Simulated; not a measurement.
# Single-point calculation of Cu12Pt

Cu12Pt (slab, 13 atoms in the cell), computed with DFT PBE, scalar-relativistic, plane waves, PAW, no spin polarisation.

The structure derives from an entry of the Crystallography Open Database. It belongs to a series of runs on one base structure; here: Pt at a bridge Cu-Cu site, density for the difference. Figures and captions count atoms from 1; the log counts them from 0 in places.

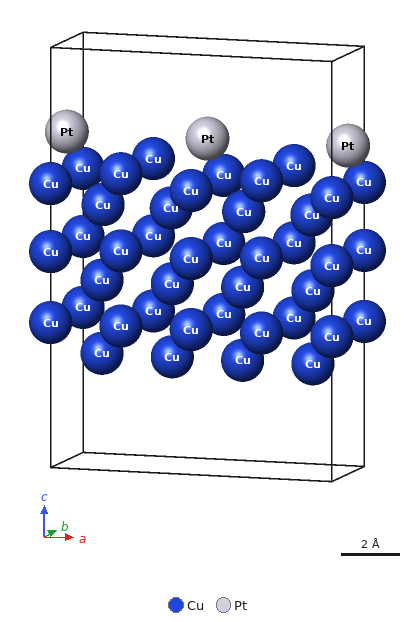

Figure 1. The structure as given in the input (spheres-only view of the 2 × 1 repeat of the cell, with the vacuum cut short, seen slightly off an axis). An atom can appear more than once, as a periodic image.

### Input
```yaml
crystal:
  lattice:
    - [5.11238202, 0.0, 0.0]
    - [0.0, 3.615, 0.0]
    - [0.0, 0.0, 28.3704773096]
  atoms:
    - { symbol: Cu, position: [0.25, 0.5, 0.3524790891] }
    - { symbol: Cu, position: [0.75, 0.5, 0.3524790891] }
    - { symbol: Cu, position: [0.0, 0.0, 0.3975292798] }
    - { symbol: Cu, position: [0.5, 0.0, 0.3975292798] }
    - { symbol: Cu, position: [0.25, 0.5, 0.4425794705] }
    - { symbol: Cu, position: [0.75, 0.5, 0.4425794705] }
    - { symbol: Cu, position: [0.0, 0.0, 0.4850023941] }
    - { symbol: Cu, position: [0.5, 0.0, 0.4901102315] }
    - { symbol: Cu, position: [0.2574882215, 0.5, 0.5358460602] }
    - { symbol: Cu, position: [0.7425117785, 0.5, 0.5358460602] }
    - { symbol: Cu, position: [0.0, 0.0, 0.5687845606] }
    - { symbol: Cu, position: [0.5, 0.0, 0.5852421341] }
    - { symbol: Pt, position: [0.0, 0.5, 0.6235326715] }
basis:
  ecutwfc: 420.0
  fft_grid_basis: typed
kpoints:
  mp_grid: { grid: [5, 7, 1] }
hamiltonian:
  xc: pbe
  pseudopotentials: { kind: paw }
scf:
  occupations: { method: gaussian, width: 0.1 }
output:
  forces: true
  eigenvalues: true
  write_density: true
  volumetric_format: npy
  bader: true
efield:
  axis: 3
  dipole_correction: true
  ramp_width: 0.04
checkpoint:
  read: start.run
  write: ck
  compress: false
  write_wavefunctions: false
  write_every: 100000
```

Launch command:
```bash
dft run input.yaml --threads 4 --pin off --max-ram 8847MiB --backend cpu --events-out ev --progress --plain --runs-dir out
```

### Log
```
Warning: checkpoint.read: spin treatment differs: saved collinear, current unpolarized; the saved charge density seeds this run and the saved magnetisation is not carried: this deck is unpolarised; the saved density holds an absolute magnetisation of 5.8e-5 μB; saved orbitals and DFT+U occupations are not carried; the saved PAW projector densities are carried summed over spin
Engine: dft, aarch64-unknown-linux-gnu
Pseudopotentials: kind: paw
Pseudopotential: Cu, paw, valence charge 19, recommended cutoff 420 eV (normal), Cu.paw
Pseudopotential: Pt, paw, valence charge 18, recommended cutoff 420 eV (normal), Pt.paw
Functional definition: PBE
  parameter kappa = 0.804
  parameter beta = 0.06672455060314922
  exchange = pbe_x(kappa = kappa, mu = beta*pi^2/3)
  correlation = pbe_c(beta = beta)
Crystal: 13 atoms, lattice volume = 524.322 Å³
Basis set: ecut = 420 eV, 10227 PW (Γ), exchange–correlation on 72×50×384 points (8 copies of the dense FFT grid, shifted against one another)
Bands: 148, of which v1, the nominal top of the filled ones, is band 123 counted from 1 (122 counted from 0)
Symmetry: 4 space group operations
Space group: Pmm2 (ITA 25), of the structure as read, at distance tolerance 8.1e-5 Å
k-points: 12 of 35
Non-local potential: Cu, projectors of the file, l = 0: 3, l = 1: 2, l = 2: 3, l = 3: 1
Non-local potential: Pt, projectors of the file, l = 0: 3, l = 1: 2, l = 2: 2, l = 3: 1
PAW form: soft (Blöchl's): semilocal exchange-correlation on the pseudo side does not see the compensation charge
PAW one-centre angular grid: Cu, 590 points (default); XC on 64 Gauss nodes
PAW one-centre angular grid: Pt, 590 points (default); XC on 64 Gauss nodes
Initial density: read from a saved state, or passed on in memory by an earlier SCF of this step, an earlier step, the calling program or the single point that the run made first
Initial wavefunctions: pseudopotential atomic-orbital guess
Functional: x = pbe(κ = 0.804, μ = 0.2195149727645171), c = pbe(β = 0.06672455060314922)
iter 1 solved again at ethr=4.29e-6 eV; its pass at ethr=3.10e-3 eV (dr2=1.06e-2 eV) is discarded
SCF iter   1: F=—  HF=-92020.406142 eV  |F-HF|=—  |Δ(HF+E_count)|=         —  Δρ=4.65e-6  dr2=6.71e-8  ethr=4.29e-6  p=-0.047 e·Å  D=-1.62e-2 V/Å  ΔV_dip=0.46 eV  dr2_dipole=8.64e-10  V_vac-E_F(+/−)=4.90/4.44 eV  ⟨swp⟩=5.6  Hψ=12546  notcnv=0  defer=1
efield: sawtooth ramp at fractional position 0.9800 (handed on by an earlier solve), width 0.0400; the density the first Hamiltonian is built on has a dipole p = -0.047 e·Å; the dipole correction subtracts the counter field D = -1.62e-2 V/Å, which shifts the + side's vacuum level by +0.46 eV against the − side's; the planar-averaged density in the ramp window peaks in size at 7.4e-6 e/Å³
eigensolver tolerance schedule: the retry pair's looser diagonalisation over-reported the residual by 157345.68 of it (diagonalisation noise at an unbounded share of the residual, at the tolerance the schedule requests for it); recorded, not acted on — ethr = c·dr2/N_el stays at c = 1.0e-1
preconditioner: auto → LDOS  [metal: Δε(μ)=0.006 eV  Ē_g=7.839 eV  σ=0.100 eV  W_gap=0.03  n_scr=132 (ndim 8)  ℏωp=19.3 eV  f_vac=0.644  D(μ)=7.49/eV (n_scr^D=32)  β→1.0]
SCF iter   2: F=—  HF=-92020.406076 eV  |F-HF|=—  |Δ(HF+E_count)|=   6.60e-5  Δρ=1.66e-5  dr2=8.68e-7  ethr=2.73e-11  p=-0.047 e·Å  D=-1.62e-2 V/Å  ΔV_dip=0.46 eV  dr2_dipole=6.10e-10  V_vac-E_F(+/−)=4.90/4.44 eV  ⟨swp⟩=18.8  Hψ=13144  notcnv=0
SCF iter   3: F=-92020.406075 eV  HF=-92020.406075 eV  |F-HF|=2.41e-8  |Δ(HF+E_count)|=   1.90e-7  Δρ=3.27e-6  dr2=3.82e-8  ethr=2.73e-11  p=-0.047 e·Å  D=-1.62e-2 V/Å  ΔV_dip=0.46 eV  dr2_dipole=1.16e-10  V_vac-E_F(+/−)=4.90/4.44 eV  ⟨swp⟩=5.2  Hψ=7810  notcnv=0
SCF 1 converged in 3 iterations: F = -92020.406075 eV  dr2 = 3.82e-8
  greatest PAW one-centre occupation: 1.000 electrons in one spin orbital (limit 2), on the Cu atom at site 11 (counted from 0), in its partial waves of l = 0
SCF converged after 3 iterations
Free energy (F): -92020.406075 eV
Harris-Foulkes:  -92020.406075 eV  (|F-HF|=2.41e-8)
Internal energy: -92020.368650 eV  (E = F + TS)
E sigma→0 (E₀):  -92020.387363 eV
Entropy (-TS):   -0.037425 eV (-2.879 meV/atom)
Fermi energy:    1.913070 eV
Dipole field:    D = -0.016255 V/Å  (p = -0.047099 e·Å, saw-weighted, corrected)
Work function:   Φ+ = 4.8979 eV   Φ− = 4.4367 eV
Levels:          The Fermi level and band energies are counted from a zero that moves with the ramp; work functions are not
--- Per-component energies (eV) ---
  E_band       = -8129.797840
  E_kinetic    = 4233.573499
  E_local      = -746015.159952  (includes V_loc(G=0)·N_el)
  E_nonlocal   = 4901.553848
  E_hartree    = 368088.154615
  E_xc         = -1326.487239
  E_vxc        = -1675.741997  (∫ρ·V_xc dr)
  E_paw        = -29428.768589  (= ΣΔE_a)
  E_vpaw       = -5747.743682  (= ΣTr[D̂ρ^β])
  E_aug_tail   = 0.003507  (compensation charges beyond the density's cutoff)
  E_efield     = 0.000383  (sawtooth field / dipole correction)
  E_vefield    = -2.601173  (∫n·V_field dr)
  E_ewald      = 307526.761278
  E_smearing   = -0.037425  (= −TS)
  E_closure    = -0.000000  (closes the sum)
  Σ components = -92020.406075   (vs F -92020.406075, Δ=0.00e0)
--- Forces (eV/Å), atoms counted from 1 ---
  atom   1  Cu     0.02337630     0.00000000     0.31808872
  atom   2  Cu    -0.02337630     0.00000000     0.31808872
  atom   3  Cu     0.00000000     0.00000000    -0.57167556
  atom   4  Cu     0.00000000     0.00000000    -0.29961359
  atom   5  Cu     0.14342889     0.00000000     0.12089069
  atom   6  Cu    -0.14342889     0.00000000     0.12089069
  atom   7  Cu     0.00000000     0.00000000    -0.01750441
  atom   8  Cu     0.00000000     0.00000000    -0.00209985
  atom   9  Cu    -0.02784735     0.00000000     0.00740834
  atom  10  Cu     0.02784735     0.00000000     0.00740834
  atom  11  Cu     0.00000000     0.00000000    -0.00429264
  atom  12  Cu     0.00000000     0.00000000    -0.00125594
  atom  13  Pt     0.00000000     0.00000000     0.00366806
  max |Σ_I F_I| component: 1.56e-6 eV/Å
--- Band table (eV; the first three rows and the last of 12) ---
  k-point 0: bands = ["-110.6239", "-110.6184", "-110.6087", "-110.6044", "-110.6027", "-110.5573", "-110.5046", "-110.4849", "-110.4828", "-110.0895", "-110.0849", "-109.9078", "-94.8794", "-68.0469", "-68.0228", "-68.0214", "-68.0177", "-68.0104", "-67.9873", "-67.9843", "-67.9819", "-67.9804", "-67.9770", "-67.9737", "-67.9591", "-67.9571", "-67.9531", "-67.9453", "-67.9269", "-67.9253", "-67.9218", "-67.9137", "-67.9113", "-67.8861", "-67.8720", "-67.8709", "-67.8450", "-67.8388", "-67.8156", "-67.8019", "-67.5615", "-67.5054", "-67.4599", "-67.4563", "-67.4312", "-67.4261", "-67.3101", "-67.2995", "-67.2884", "-49.2110", "-49.1975", "-49.0547", "-6.9091", "-5.5673", "-3.7121", "-2.7943", "-2.7791", "-2.6817", "-2.5823", "-2.5282", "-2.4419", "-2.3289", "-2.2966", "-2.2269", "-2.1114", "-1.9658", "-1.9562", "-1.8597", "-1.8175", "-1.7163", "-1.6493", "-1.5381", "-1.5347", "-1.3734", "-1.3169", "-1.2590", "-1.2351", "-1.1726", "-1.1562", "-0.9722", "-0.9490", "-0.8847", "-0.8766", "-0.7771", "-0.7109", "-0.6413", "-0.5577", "-0.4957", "-0.3980", "-0.3894", "-0.3476", "-0.2715", "-0.2655", "-0.1937", "-0.1178", "-0.1115", "-0.0505", "0.0096", "0.0272", "0.0463", "0.0703", "0.1320", "0.1950", "0.2346", "0.2850", "0.3310", "0.3444", "0.3537", "0.3581", "0.3912", "0.4280", "0.4601", "0.4844", "0.5232", "0.5833", "0.7817", "0.7939", "0.8274", "1.1856", "1.3939", "1.4195", "1.8679", "1.8871", "2.3984", "2.5018", "2.7848", "3.4102", "3.5731", "4.4879", "4.6434", "6.1878", "6.4424", "6.5615", "6.7962", "6.8329", "6.9046", "7.9942", "8.0031", "8.9315", "9.1611", "9.3377", "9.4411", "9.8632", "9.9812", "10.3064", "10.8175", "11.2572", "11.6250"]
  k-point 1: bands = ["-110.6236", "-110.6184", "-110.6086", "-110.6048", "-110.6027", "-110.5574", "-110.5041", "-110.4854", "-110.4828", "-110.0895", "-110.0849", "-109.9078", "-94.8794", "-68.0467", "-68.0272", "-68.0243", "-68.0125", "-68.0119", "-67.9919", "-67.9820", "-67.9795", "-67.9795", "-67.9777", "-67.9728", "-67.9591", "-67.9575", "-67.9505", "-67.9463", "-67.9273", "-67.9257", "-67.9248", "-67.9137", "-67.9082", "-67.8844", "-67.8811", "-67.8638", "-67.8425", "-67.8417", "-67.8131", "-67.8031", "-67.5614", "-67.5055", "-67.4600", "-67.4562", "-67.4311", "-67.4262", "-67.3101", "-67.2995", "-67.2885", "-49.2128", "-49.1973", "-49.0546", "-6.6665", "-5.3471", "-3.5775", "-2.7335", "-2.7033", "-2.6456", "-2.5673", "-2.5362", "-2.4491", "-2.3517", "-2.2562", "-2.1913", "-2.1134", "-2.0152", "-1.9406", "-1.7785", "-1.7124", "-1.7047", "-1.6096", "-1.4339", "-1.3481", "-1.3169", "-1.2248", "-1.2098", "-1.1354", "-1.1156", "-1.0105", "-0.9467", "-0.9120", "-0.8621", "-0.8413", "-0.7820", "-0.7397", "-0.7072", "-0.6564", "-0.5867", "-0.5225", "-0.4632", "-0.3564", "-0.3062", "-0.2408", "-0.1763", "-0.1526", "-0.1520", "-0.1022", "-0.0937", "-0.0631", "-0.0289", "0.0695", "0.1227", "0.1705", "0.1825", "0.2477", "0.2714", "0.2886", "0.3271", "0.3546", "0.3778", "0.4115", "0.4205", "0.5091", "0.5252", "0.5372", "0.7930", "0.8551", "0.8815", "1.1172", "1.1229", "1.4348", "1.9256", "1.9523", "2.6578", "2.7876", "2.9373", "3.1793", "3.8435", "4.0275", "4.7049", "4.9957", "6.3892", "6.5189", "6.9215", "7.0128", "7.1097", "7.5043", "8.2433", "8.3280", "9.0786", "9.5661", "9.6950", "9.7774", "9.8038", "10.0901", "10.2277", "10.8306", "10.9017"]
  k-point 2: bands = ["-110.6228", "-110.6184", "-110.6083", "-110.6057", "-110.6027", "-110.5574", "-110.5030", "-110.4865", "-110.4828", "-110.0895", "-110.0849", "-109.9078", "-94.8794", "-68.0461", "-68.0345", "-68.0295", "-68.0125", "-68.0037", "-67.9981", "-67.9821", "-67.9806", "-67.9761", "-67.9735", "-67.9717", "-67.9603", "-67.9588", "-67.9489", "-67.9470", "-67.9292", "-67.9282", "-67.9240", "-67.9135", "-67.9048", "-67.8888", "-67.8793", "-67.8607", "-67.8507", "-67.8337", "-67.8086", "-67.8064", "-67.5611", "-67.5055", "-67.4604", "-67.4560", "-67.4308", "-67.4263", "-67.3101", "-67.2994", "-67.2886", "-49.2169", "-49.1968", "-49.0543", "-5.9582", "-4.7226", "-3.2763", "-2.8553", "-2.7318", "-2.6794", "-2.5376", "-2.4027", "-2.3614", "-2.3110", "-2.2793", "-2.1132", "-1.9926", "-1.8627", "-1.8355", "-1.6782", "-1.6437", "-1.5492", "-1.4247", "-1.2887", "-1.2635", "-1.1494", "-1.0772", "-1.0704", "-1.0180", "-0.9659", "-0.9305", "-0.9161", "-0.8624", "-0.8363", "-0.7920", "-0.7714", "-0.7170", "-0.6912", "-0.6483", "-0.5941", "-0.5889", "-0.5819", "-0.5310", "-0.4479", "-0.4101", "-0.4068", "-0.2808", "-0.2511", "-0.1866", "-0.1419", "-0.0712", "-0.0603", "0.0359", "0.0758", "0.0806", "0.1081", "0.1573", "0.1672", "0.2818", "0.3512", "0.3670", "0.4196", "0.4307", "0.4598", "0.4731", "0.5113", "0.5395", "0.6183", "0.8090", "0.8317", "1.0958", "1.1099", "1.3332", "1.5550", "2.0708", "2.1160", "2.6548", "3.2786", "3.4553", "3.4634", "4.3114", "4.8161", "5.0948", "5.4626", "6.8755", "7.2603", "7.4919", "7.5063", "7.6440", "7.6596", "7.8327", "7.9675", "8.5224", "8.5326", "8.8393", "8.9908", "9.3258", "9.4568", "10.3101", "10.5992"]
  k-point 11: bands = ["-110.6218", "-110.6182", "-110.6079", "-110.6055", "-110.6042", "-110.5576", "-110.5019", "-110.4865", "-110.4839", "-110.0879", "-110.0865", "-109.9078", "-94.8793", "-68.0423", "-68.0234", "-68.0190", "-68.0044", "-68.0004", "-67.9983", "-67.9932", "-67.9834", "-67.9828", "-67.9796", "-67.9722", "-67.9663", "-67.9601", "-67.9515", "-67.9425", "-67.9354", "-67.9222", "-67.9154", "-67.9136", "-67.9029", "-67.8943", "-67.8915", "-67.8613", "-67.8539", "-67.8273", "-67.8125", "-67.8029", "-67.5419", "-67.5248", "-67.4590", "-67.4576", "-67.4291", "-67.4279", "-67.3109", "-67.2994", "-67.2887", "-49.2202", "-49.1964", "-49.0541", "-4.1062", "-3.4224", "-3.1508", "-3.0242", "-2.7142", "-2.5825", "-2.5060", "-2.3348", "-2.0981", "-2.0815", "-1.9927", "-1.8837", "-1.8625", "-1.6962", "-1.6218", "-1.5593", "-1.4881", "-1.4696", "-1.4333", "-1.3999", "-1.3768", "-1.3207", "-1.3003", "-1.2730", "-1.1959", "-1.1533", "-1.1463", "-1.1407", "-0.9981", "-0.9631", "-0.9168", "-0.9039", "-0.8606", "-0.7866", "-0.7211", "-0.7067", "-0.6274", "-0.5948", "-0.5463", "-0.5378", "-0.4900", "-0.4742", "-0.4407", "-0.3766", "-0.3166", "-0.2747", "-0.2276", "-0.1914", "-0.1658", "-0.0819", "-0.0308", "0.0014", "0.0750", "0.1098", "0.1176", "0.2062", "0.2374", "0.2819", "0.2878", "0.2942", "0.3815", "0.4027", "0.5061", "0.6821", "0.8776", "1.0424", "1.1320", "1.1589", "1.2513", "1.6353", "1.7138", "1.9745", "2.1072", "2.7850", "3.0094", "3.4164", "3.6376", "4.4957", "4.6593", "5.1038", "5.5911", "6.3618", "7.4394", "8.2395", "8.3599", "8.9956", "9.1404", "9.2067", "9.4406", "9.7967", "9.8958", "10.0927", "10.1684", "10.4332", "10.6821", "10.8260"]
--- Bader charges: 13 sites ---
  site symbol  charge [e]  shift [e]
     0     Cu     -0.0040     0.0003
     1     Cu     -0.0040     0.0003
     2     Cu     -0.0137     0.0002
     3     Cu     -0.0122     0.0002
     4     Cu      0.0209     0.0001
     5     Cu      0.0209     0.0001
     6     Cu      0.0019     0.0000
     7     Cu      0.0262     0.0001
     8     Cu      0.0592     0.0004
     9     Cu      0.0592     0.0004
    10     Cu      0.0507     0.0009
    11     Cu      0.2195     0.0001
    12     Pt     -0.4245     0.0000
  estimated error of the sums over rays = 7.5e-4 e
```

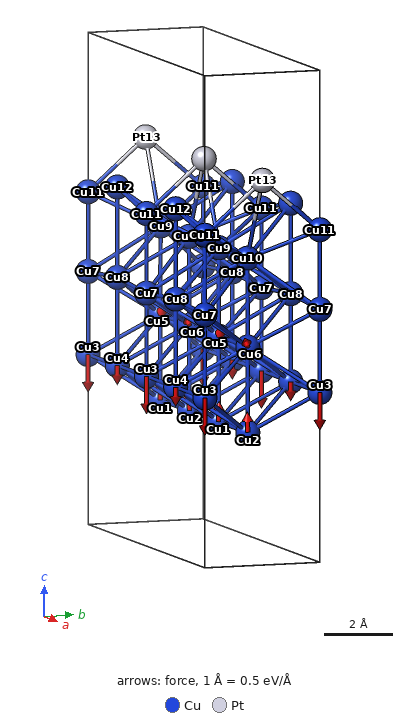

Figure 2. Forces on the atoms as red arrows (ball-and-stick view of the 2 × 1 repeat of the cell, with the vacuum cut short, seen slightly off an axis; atoms are numbered from 1 in the order of the input); the smallest are left out. The largest act on Cu3 (0.57 eV/Å); Cu1, Cu2 (0.32 eV/Å); Cu4 (0.30 eV/Å); Cu5, Cu6 (0.19 eV/Å). The geometry is not a stationary point of this energy.

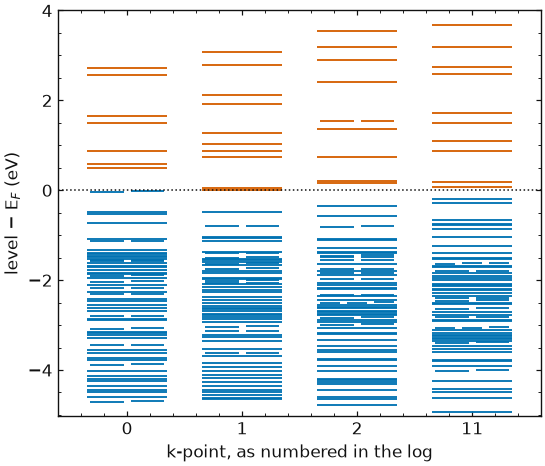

Figure 3. Kohn–Sham levels near the Fermi level (dotted) at the few k-points that the log prints; levels within 0.02 eV of each other stand side by side. The system is metallic on the full mesh.

### Results in brief

```tsv
quantity	value
outcome	converged
electrons treated	246
free energy	−92020.4061 eV
work function, top face	4.90 eV
work function, bottom face	4.44 eV
Fermi energy	1.913 eV
gap on the k-point mesh	none (metallic)
work function (upper face)	4.90 eV
largest force (length of the vector)	0.572 eV/Å
hardware	4 threads of Arm Neoverse V2, 24 GiB of memory available, shared host
wall time	53 s (CPU time 3.5 min)
peak memory	1.9 GiB
```

### Remarks

Spin–orbit coupling is left out, which matters for Pt.
